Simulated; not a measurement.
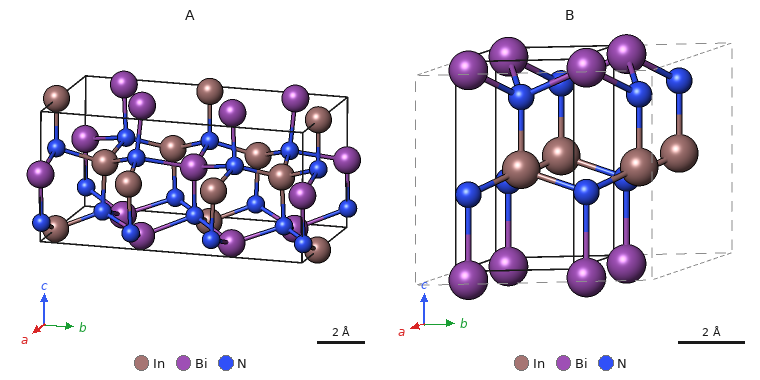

Two structures of InBiN$_{2}$, each relaxed to rest (conventional cells in solid outline, small ones repeated, not to one scale). Method: DFT PBE, scalar-relativistic, plane waves, PAW, without spin polarisation.

Question: Give the type and space group of each.

Answer: A: 24 atoms a cell on a base-centred monoclinic lattice, Cm. B: 4 atoms a cell on a primitive hexagonal lattice, P3m1.

Question: Which is the more stable form at this level of theory?

Answer: A is lower, by 31 meV/atom at this level of theory (energies at zero smearing). Volumes: A 18.4, B 18.6 Å³/atom.

Of two timed runs behind this (inputs of 12 atoms), the shorter needed 4.2 min of wall time and the longer 7.3 min, on 2 threads of Arm Neoverse V1. The hosts were shared with other jobs. The program was a development build.
